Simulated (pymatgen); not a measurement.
# AlAs: X-ray and neutron lines compared

AlAs in the hexagonal space group P6₃mc, with a = 4.002 Å and c = 6.578 Å (computed by DFT). The two patterns below are simulations from the same structure, for Cu Kα radiation (1.5418 Å) and neutrons of 2.0775 Å (without magnetic scattering). The axis d doesn’t depend on the wavelength, so lines of the same planes stand at the same place.

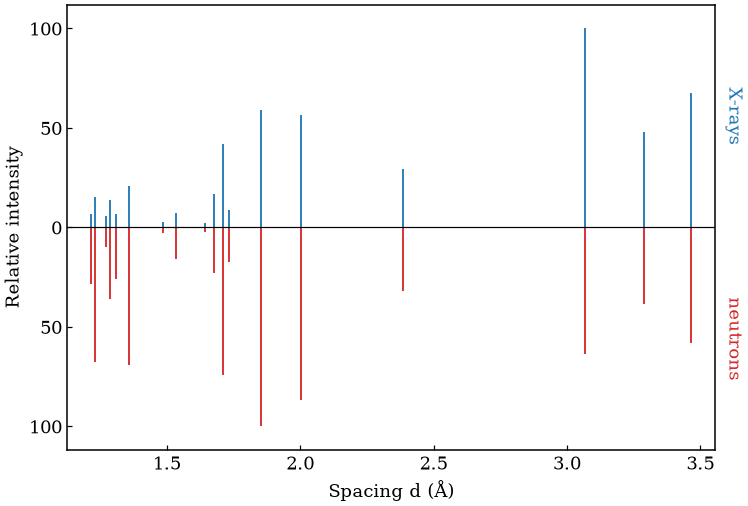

In the range that both cover, (101) (d = 3.067 Å) is the strongest line with X-rays and (103) (d = 1.853 Å) with neutrons. (105) goes from 15 % with X-rays to 68 % with neutrons. (101) goes from 100 % with X-rays to 64 % with neutrons. X-rays scatter from electrons, so As with 33 of them outweighs Al with 13, and the atoms' scattering falls off towards small d. Neutrons scatter from nuclei, without such a fall-off, and with scattering lengths that have nothing to do with the number of electrons: 6.6 fm for As and 3.4 fm for Al. Both patterns are scaled to their strongest line in the range shown; lines under about 0.5 % are missing. This is not the usual form of AlAs, which has the space group F4̄3m.

Run times and hardware (pymatgen, AlAs), all on 1 thread of Arm Neoverse V2, shared host:

| run | wall time |
| --- | --- |
| X-ray powder pattern | 1.3 s |
| neutron powder pattern | 1.2 s |
